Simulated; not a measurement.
## Single-point calculation, with input and output: ZnIr

ZnIr (2 atoms in the cell), computed with DFT, r2SCAN, plane waves, PAW, spin-orbit coupling.

The structure derives from a Materials Project entry.

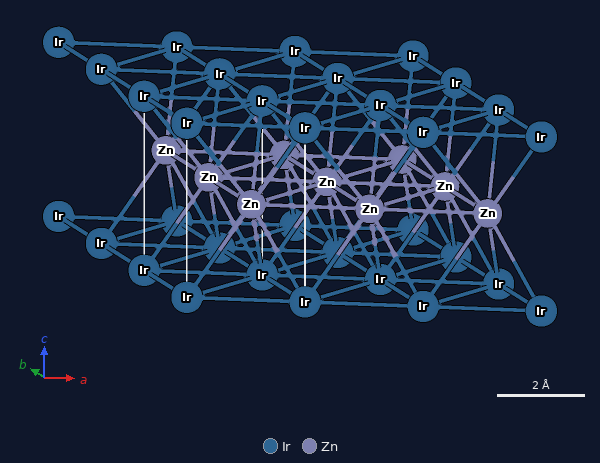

The structure as given in the input (ball-and-stick view of the cell of the calculation, repeated 3 × 3 × 1, seen slightly off an axis). An atom can appear more than once, as a periodic image. Near neighbours in the periodic cell (some may lie outside the picture): Ir has 6 Ir at 2.78 Å and 6 Zn at 2.63 Å; Zn has 6 Ir at 2.63 Å and 6 Zn at 2.78 Å.

### The input
```yaml
crystal:
  lattice:
    - [2.777180366992, 0.0, 0.0]
    - [-1.388590183496, 2.405108748707, 0.0]
    - [0.0, 0.0, 4.1638640301]
  atoms:
    - { symbol: Ir, position: [-3.700743415525e-17, 0.0, 0.0] }
    - { symbol: Zn, position: [0.6666666666667, 0.3333333333333, 0.5] }
basis:
  ecutwfc: 500
  ecutrho_ratio: 4
  xc_grid: 2
kpoints:
  mp_grid: { grid: [10, 10, 6] }
hamiltonian:
  xc: r2scan
scf:
  occupations: { method: gaussian, width: 0.05 }
output:
  forces: true
  stress: true
  write_density: true
  write_potential: true
  elf: true
  volumetric_format: npy
magnetization:
  noncollinear: true
  spin_orbit: true
```

Command:
```bash
dft run input.yaml --threads 4 --pin off --max-ram 9216MiB --backend cpu --events-out ev --progress --plain --runs-dir out
```

### What the program printed
```
Engine: dft, aarch64-unknown-linux-gnu
Pseudopotentials: kind: paw_fr
Pseudopotential: Ir, paw_fr, valence charge 17, recommended cutoff 500 eV (meta_gga), Ir.paw#standard-fr
Pseudopotential: Zn, paw_fr, valence charge 12, recommended cutoff 500 eV (meta_gga), Zn.paw#standard-fr
Functional definition: r2SCAN
  parameter k0 = 0.174
  parameter k1 = 0.065
  parameter a1 = 4.9479
  exchange = r2scan_x(k0 = k0, k1 = k1, a1 = a1)
  correlation = r2scan_c
non-collinear run that drives no moment, with spin-orbit: no starting moment large enough to seed its density (crystal.atoms[].spin), no starting occupations that ask for one, no magnetisation constraint and no magnetic field, so the semilocal B_xc is pinned to zero
Crystal: 2 atoms, lattice volume = 27.812 Å³
Basis set: ecut = 500 eV, 699 PW (Γ), exchange–correlation on 48×48×64 points (8 copies of the dense FFT grid, shifted against one another)
Bands: 38, of which v1, the nominal top of the filled ones, is band 29 counted from 1 (28 counted from 0)
Symmetry: 12 space group operations + 12 with time reversal
Magnetic group: BNS 187.210 (UNI 1440), of the structure as read, at distance tolerance 3.0e-5 Å
k-points: 56 of 600 (time reversal used)
Projection manifold: j_resolved (fully-relativistic pseudo-atomic orbitals)
Non-local potential: Ir, projectors of the file, l = 0: 3, l = 1: 4, l = 2: 4, l = 3: 2
Non-local potential: Zn, projectors of the file, l = 0: 2, l = 1: 4, l = 2: 6, l = 3: 2
PAW form: soft (Blöchl's): semilocal exchange-correlation on the pseudo side does not see the compensation charge
PAW frozen core: Ir, regenerated for the run's functional (the file was generated under x = pbe(κ = 0.804, μ = 0.2195149727645171), c = pbe(β = 0.06672455060314922))
PAW frozen core: Zn, regenerated for the run's functional (the file was generated under x = pbe(κ = 0.804, μ = 0.2195149727645171), c = pbe(β = 0.06672455060314922))
PAW one-centre angular grid: Ir, 590 points (default); XC on 160 Gauss nodes
PAW one-centre angular grid: Zn, 590 points (default); XC on 297 of its mesh's 2673 points in the sphere
Initial density: superposition of atomic densities (chi_scale 0.1, normalization cell, long waves kept (reshape's long-wave potential 0.00 eV rms))
Initial wavefunctions: pseudopotential atomic-orbital guess
Functional: x = r2scan, c = r2scan; τ floored in thin density (d = 2e-4 eV/Å³)
iter 1 solved again at ethr=2.01e-3 eV; its pass at ethr=3.10e-3 eV (dr2=5.82e-1 eV) is discarded
SCF iter   1: F=—  HF=-15247.863088 eV  |F-HF|=—  |Δ(HF+E_count)|=         —  Δρ=5.78e-2  dr2=5.89e-1  dr2_τ=7.48e-3  dr2_m=0.00e0 (ungated)  ethr=2.01e-3  |M|=0.00e0 ∫|m|=0.00e0 μB  |m|>n=0.0e0 m-floor=0.0e0 τ_xc=0.0e0  β_m=0.30  ⟨swp⟩=1.4  Hψ=13562  notcnv=0
preconditioner: auto → none  [metal: Δε(μ)=0.004 eV  Ē_g=12.504 eV  σ=0.050 eV  W_gap=0.04  n_scr=8 (ndim 8)  ℏωp=32.3 eV  f_vac=0.000  D(μ)=1.79/eV (n_scr^D=22)  sad-step TF]
SCF iter   2: F=—  HF=-15247.822702 eV  |F-HF|=—  |Δ(HF+E_count)|=   4.04e-2  Δρ=3.40e-2  dr2=1.77e-1  dr2_τ=2.25e-3  dr2_m=0.00e0 (ungated)  ethr=2.01e-3  |M|=0.00e0 ∫|m|=0.00e0 μB  |m|>n=0.0e0 m-floor=0.0e0 τ_xc=0.0e0  β_m=0.46  ⟨swp⟩=2.1  Hψ=2613  notcnv=0
SCF iter   3: F=—  HF=-15247.819670 eV  |F-HF|=—  |Δ(HF+E_count)|=   3.03e-3  Δρ=1.60e-2  dr2=5.02e-2  dr2_τ=4.75e-4  dr2_m=0.00e0 (ungated)  ethr=6.09e-4  |M|=0.00e0 ∫|m|=0.00e0 μB  |m|>n=0.0e0 m-floor=0.0e0 τ_xc=0.0e0  β_m=0.45  ⟨swp⟩=2.8  Hψ=4125  notcnv=0  defer=198
SCF iter   4: F=—  HF=-15247.817046 eV  |F-HF|=—  |Δ(HF+E_count)|=   2.62e-3  Δρ=3.04e-3  dr2=1.16e-3  dr2_τ=5.19e-5  dr2_m=0.00e0 (ungated)  ethr=1.73e-4  |M|=0.00e0 ∫|m|=0.00e0 μB  |m|>n=0.0e0 m-floor=0.0e0 τ_xc=0.0e0  β_m=0.60  ⟨swp⟩=2.1  Hψ=3297  notcnv=0  defer=198
SCF iter   5: F=—  HF=-15247.818494 eV  |F-HF|=—  |Δ(HF+E_count)|=   1.45e-3  Δρ=9.09e-4  dr2=2.41e-4  dr2_τ=2.33e-6  dr2_m=0.00e0 (ungated)  ethr=4.01e-6  |M|=0.00e0 ∫|m|=0.00e0 μB  |m|>n=0.0e0 m-floor=0.0e0 τ_xc=0.0e0  β_m=0.63  ⟨swp⟩=2.2  Hψ=3807  notcnv=0  defer=198
SCF iter   6: F=—  HF=-15247.818582 eV  |F-HF|=—  |Δ(HF+E_count)|=   8.78e-5  Δρ=5.81e-4  dr2=1.68e-4  dr2_τ=5.63e-6  dr2_m=0.00e0 (ungated)  ethr=8.31e-7  |M|=0.00e0 ∫|m|=0.00e0 μB  |m|>n=0.0e0 m-floor=0.0e0 τ_xc=0.0e0  β_m=0.53  ⟨swp⟩=2.0  Hψ=3160  notcnv=0  defer=198
SCF iter   7: F=—  HF=-15247.818543 eV  |F-HF|=—  |Δ(HF+E_count)|=   3.86e-5  Δρ=9.37e-5  dr2=4.20e-6  dr2_τ=1.33e-7  dr2_m=0.00e0 (ungated)  ethr=5.80e-7  |M|=0.00e0 ∫|m|=0.00e0 μB  |m|>n=0.0e0 m-floor=0.0e0 τ_xc=0.0e0  β_m=0.60  ⟨swp⟩=2.6  Hψ=3231  notcnv=0  defer=198
SCF iter   8: F=—  HF=-15247.818545 eV  |F-HF|=—  |Δ(HF+E_count)|=   1.98e-6  Δρ=2.82e-5  dr2=3.48e-7  dr2_τ=4.30e-9  dr2_m=0.00e0 (ungated)  ethr=1.45e-8  |M|=0.00e0 ∫|m|=0.00e0 μB  |m|>n=0.0e0 m-floor=0.0e0 τ_xc=0.0e0  β_m=0.63  ⟨swp⟩=2.4  Hψ=3059  notcnv=0  defer=198
SCF iter   9: F=-15247.818545 eV  HF=-15247.818545 eV  |F-HF|=3.63e-9  |Δ(HF+E_count)|=   2.93e-8  Δρ=5.97e-6  dr2=9.30e-9  dr2_τ=1.28e-10  dr2_m=0.00e0 (ungated)  ethr=3.45e-10  |M|=0.00e0 ∫|m|=0.00e0 μB  |m|>n=0.0e0 m-floor=0.0e0 τ_xc=0.0e0  ⟨swp⟩=12.0  Hψ=14801  notcnv=0
SCF 1 converged in 9 iterations: F = -15247.818545 eV  dr2 = 9.30e-9
  greatest PAW one-centre occupation: 1.000 electrons in one spin orbital (limit 2), on the Ir atom at site 0 (counted from 0), in its partial waves of l = 0
```

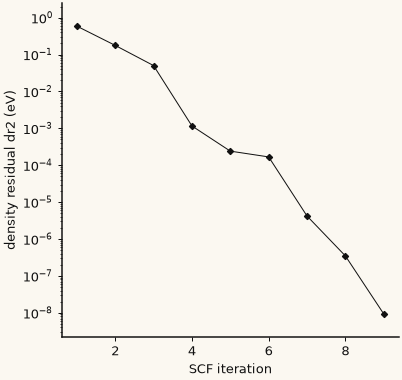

Convergence of the self-consistent field: density residual dr2 against the SCF iteration. The residual falls at every step.

```
SCF converged after 9 iterations
Magnetization: |M| = 0.0000 μB,  M = (+0.0000, +0.0000, +0.0000) μB
Absolute magnetization: 0.0000 μB (∫|m|)
  site 0: m = (+0.0000, +0.0000, +0.0000) μB, |m| = 0.0000 μB  (R = 1.08 Å)
  site 1: m = (+0.0000, +0.0000, +0.0000) μB, |m| = 0.0000 μB  (R = 1.08 Å)
Free energy (F): -15247.818545 eV
Harris-Foulkes:  -15247.818545 eV  (|F-HF|=3.63e-9)
Internal energy: -15247.816846 eV  (E = F + TS)
E sigma→0 (E₀):  -15247.817696 eV
Entropy (-TS):   -0.001699 eV (-0.850 meV/atom)
Fermi energy:    18.546024 eV
--- Per-component energies (eV) ---
  E_band       = -69.794579
  E_kinetic    = 754.853449
  E_local      = -2619.794906  (includes V_loc(G=0)·N_el)
  E_nonlocal   = 681.177487
  E_hartree    = 1060.569747
  E_xc         = -380.364447
  E_vxc        = -388.932973  (∫ρ·V_xc dr)
  E_paw        = -11063.518001  (= ΣΔE_a)
  E_vpaw       = -642.246539  (= ΣTr[D̂ρ^β])
  E_aug_tail   = -0.000087  (compensation charges beyond the density's cutoff)
  E_vtau       = 24.009961  (kinetic-family band-sum trace: ∫τ·v_τ [+ j·A + Jᵃ·Aᵃ] dr)
  E_ewald      = -3680.236012
  E_core_change = -0.504076  (= ΣΔE_core)
  E_smearing   = -0.001699  (= −TS)
  E_closure    = 0.000000  (closes the sum)
  Σ components = -15247.818545   (vs F -15247.818545, Δ=0.00e0)
--- Forces (eV/Å), atoms counted from 1 ---
  atom   1  Ir     0.00000000    -0.00000000     0.00000000
  atom   2  Zn     0.00000000     0.00000000     0.00000000
  max |Σ_I F_I| component: 1.16e-16 eV/Å
--- Stress (GPa, compression-positive) ---
       -0.771965       0.000000       0.000000
        0.000000      -0.771965       0.000000
        0.000000       0.000000      -1.968587
  P = ⅓ Tr σ = -1.1708 GPa (-11.708 kbar)
--- Band table (eV; the first three rows and the last of 56) ---
  k-point 0: bands = ["-75.2179", "-75.2179", "-41.3070", "-41.3070", "-27.9197", "-27.9197", "-27.7840", "-27.7840", "7.5904", "7.5904", "10.3005", "10.3005", "10.9028", "10.9028", "11.2167", "11.2167", "11.3658", "11.3658", "11.5390", "11.5390", "13.3406", "13.3406", "15.2778", "15.2778", "16.3065", "16.3065", "17.7098", "17.7098", "18.0530", "18.0530", "18.6928", "18.6928", "24.3869", "24.3869", "33.6890", "33.6890", "35.6411", "35.6411"]
  k-point 1: bands = ["-75.2179", "-75.2179", "-41.3071", "-41.3071", "-27.9209", "-27.9209", "-27.7839", "-27.7839", "7.9044", "7.9044", "10.3332", "10.3332", "10.8809", "10.9032", "11.1985", "11.1985", "11.3681", "11.3681", "11.5087", "11.5508", "13.0946", "13.0946", "15.2902", "15.3482", "16.3426", "16.3426", "16.6576", "16.6576", "18.1109", "18.1109", "18.6481", "18.6943", "25.8925", "25.8925", "33.6827", "33.6827", "35.7152", "35.7152"]
  k-point 2: bands = ["-75.2178", "-75.2178", "-41.3074", "-41.3074", "-27.9234", "-27.9234", "-27.7839", "-27.7839", "8.7892", "8.7892", "10.3594", "10.3594", "10.8617", "10.8832", "11.1742", "11.1742", "11.3490", "11.3490", "11.4884", "11.5290", "12.2573", "12.2573", "15.3659", "15.3659", "15.3760", "15.4350", "16.4282", "16.4282", "18.0842", "18.0842", "18.6010", "18.6488", "28.7625", "28.7625", "33.7021", "33.7021", "35.4719", "35.4719"]
  k-point 55: bands = ["-75.1764", "-75.1764", "-41.4256", "-41.4247", "-28.2443", "-28.2400", "-27.9963", "-27.9948", "10.6316", "10.6916", "10.8295", "10.8737", "10.9387", "11.0318", "11.1011", "11.1752", "11.2401", "11.2457", "13.8758", "13.9008", "14.4225", "14.5445", "14.8196", "14.9721", "15.5799", "15.7716", "17.5486", "17.5625", "19.5001", "19.5549", "23.7304", "23.8377", "24.1080", "24.2467", "25.0126", "25.2160", "25.3381", "25.3692"]
```

### File v_z.tsv
```
# z_ang	v_es[eV]	v_tot[eV]	b_x[eV]	b_y[eV]	b_z[eV]
# format = dft-planar-average/11
# xc	r2scan
# density_cutoff_ev	2000
# datasets	Ir=:simpson_from_first_knot:soft:shift=0	Zn=:simpson_from_first_knot:soft:shift=0
# lattice	2.777180367	0.000000000	0.000000000
# lattice	-1.388590183	2.405108749	0.000000000
# lattice	0.000000000	0.000000000	4.163864030
# sites	2
# site	77	-0.000000000	0.000000000	0.000000000
# site	30	1.388590183	0.801702916	2.081932015
0.000000	-4.218529e0	-2.293881e1	0.000000e0	0.000000e0	0.000000e0
0.130121	-3.488436e0	-2.208019e1	0.000000e0	0.000000e0	0.000000e0
0.260242	-1.415605e0	-1.956772e1	0.000000e0	0.000000e0	0.000000e0
0.390362	1.701656e0	-1.564250e1	0.000000e0	0.000000e0	0.000000e0
0.520483	5.503300e0	-1.061031e1	0.000000e0	0.000000e0	0.000000e0
0.650604	9.543363e0	-5.129432e0	0.000000e0	0.000000e0	0.000000e0
0.780725	1.323045e1	-1.841639e-1	0.000000e0	0.000000e0	0.000000e0
0.910845	1.591413e1	3.521861e0	0.000000e0	0.000000e0	0.000000e0
1.040966	1.728534e1	5.656298e0	0.000000e0	0.000000e0	0.000000e0
1.171087	1.722546e1	5.939308e0	0.000000e0	0.000000e0	0.000000e0
1.301208	1.583737e1	4.735161e0	0.000000e0	0.000000e0	0.000000e0
1.431328	1.367281e1	2.298901e0	0.000000e0	0.000000e0	0.000000e0
1.561449	1.130004e1	-8.017740e-1	0.000000e0	0.000000e0	0.000000e0
1.691570	9.058280e0	-3.898834e0	0.000000e0	0.000000e0	0.000000e0
1.821691	7.204869e0	-6.549730e0	0.000000e0	0.000000e0	0.000000e0
1.951811	5.993291e0	-8.224697e0	0.000000e0	0.000000e0	0.000000e0
2.081932	5.574456e0	-8.841501e0	0.000000e0	0.000000e0	0.000000e0
2.212053	5.993291e0	-8.224697e0	0.000000e0	0.000000e0	0.000000e0
2.342174	7.204869e0	-6.549730e0	0.000000e0	0.000000e0	0.000000e0
2.472294	9.058280e0	-3.898834e0	0.000000e0	0.000000e0	0.000000e0
2.602415	1.130004e1	-8.017740e-1	0.000000e0	0.000000e0	0.000000e0
2.732536	1.367281e1	2.298901e0	0.000000e0	0.000000e0	0.000000e0
2.862657	1.583737e1	4.735161e0	0.000000e0	0.000000e0	0.000000e0
2.992777	1.722546e1	5.939308e0	0.000000e0	0.000000e0	0.000000e0
3.122898	1.728534e1	5.656298e0	0.000000e0	0.000000e0	0.000000e0
3.253019	1.591413e1	3.521861e0	0.000000e0	0.000000e0	0.000000e0
3.383140	1.323045e1	-1.841639e-1	0.000000e0	0.000000e0	0.000000e0
3.513260	9.543363e0	-5.129432e0	0.000000e0	0.000000e0	0.000000e0
3.643381	5.503300e0	-1.061031e1	0.000000e0	0.000000e0	0.000000e0
3.773502	1.701656e0	-1.564250e1	0.000000e0	0.000000e0	0.000000e0
3.903623	-1.415605e0	-1.956772e1	0.000000e0	0.000000e0	0.000000e0
4.033743	-3.488436e0	-2.208019e1	0.000000e0	0.000000e0	0.000000e0
```

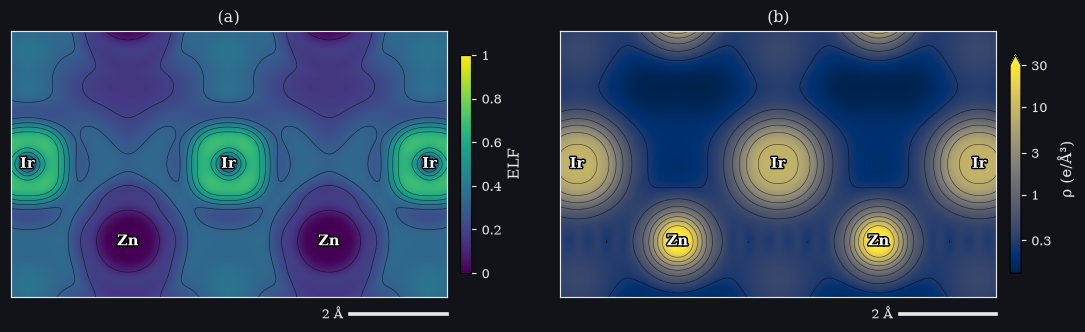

(a) ELF; (b) valence electron density on the (110) plane of the conventional cell. Zn–Ir (2.63 Å): the density is about 0.38 e/Å³ at the midpoint; the ELF is about 0.35 at the midpoint (no shared electron pair). Away from the nuclei the density in this plane falls to 0.13 e/Å³ at its lowest. The strong features right at Ir lie inside the PAW spheres (semicore, d or f shells) and say nothing about bonding. The fields are those of the smooth PAW valence density.

### Results in brief

| quantity | value |
| --- | --- |
| outcome | converged |
| space group (tolerance 0.01 Å) | P-6m2 (187) |
| electrons treated | 29 |
| free energy | −15247.8185 eV |
| Fermi energy | 18.546 eV |
| net moment of the cell | 0.00 μB |
| integrated absolute moment | 0.00 μB |
| pressure | −1.17 GPa |
| largest force (length of the vector) | under 0.001 eV/Å |
| hardware | 4 threads of Arm Neoverse V1, 24 GiB of memory available, shared host |
| wall time | 14 s (CPU time 54 s) |
| peak memory | 0.6 GiB |

Settings chosen away from the usual ones: basis.xc_grid = 2.
